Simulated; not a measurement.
# Li₂HfF₆: the dielectric function

Li₂HfF₆ (space group P3̄1m, No. 162), a = 4.975 Å and c = 4.645 Å. The run used r²SCAN, for independent particles, on a mesh of 6 × 6 × 5 k-points, with Gaussian lines of 0.17 eV full width.

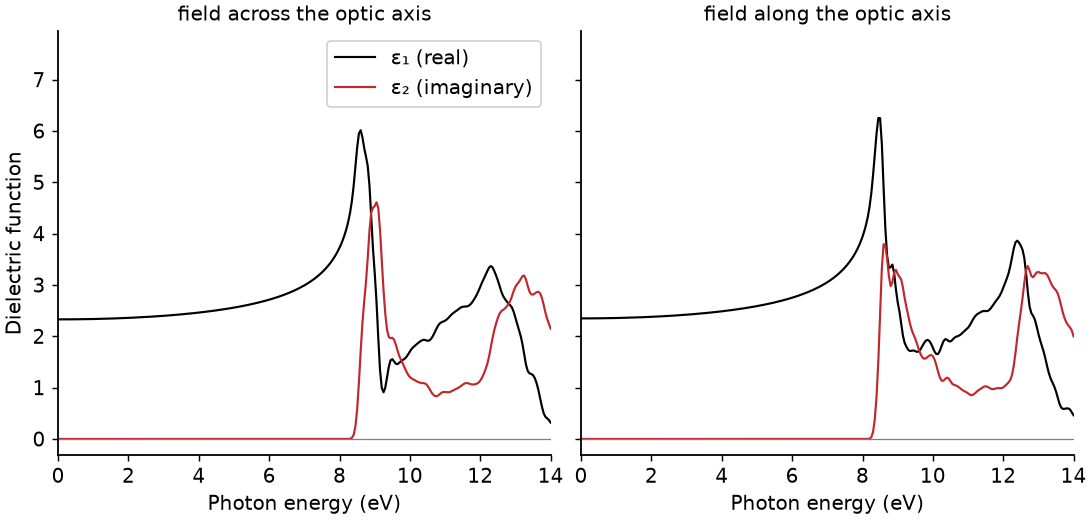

With the ions held still, the dielectric constant at zero frequency is 2.33 with the field across the optic axis; its root, 1.53, is the refractive index between the lattice vibrations and the gap. ε₂ is largest at 9.1 eV, where it reaches 4.61, with a further clear peak at 13.2 eV. This ε₁ stays positive throughout the range shown. With the field along the optic axis, ε₁ starts from 2.35 (an index of 1.53). ε₂ is largest at 8.6 eV, where it reaches 3.79, with further clear peaks at 8.9 and 12.7 eV. This ε₁ stays positive throughout the range shown. The smallest vertical gap on the mesh is 8.38 eV.

Small bumps, above all near the onset, can be left over from the k-mesh. The attraction between electron and hole is left out; with a gap this wide it binds excitons that shape the first part of a measured spectrum. Local fields are left out too. The gap of r²SCAN is as a rule too small: direct transitions that show just above it here may need more energy in the real crystal. Spin–orbit coupling, sizeable for Hf, isn't included.

Values given without a source come from calculations.

Cost of the run (SCF and optical response, r2SCAN, Li2HfF6, 9 atoms, k-mesh 5×5×5, cutoff 500 eV, dense mesh 6×6×5): 50 s of wall time on 4 threads of AMD EPYC 7R13 (Zen 3), shared host.
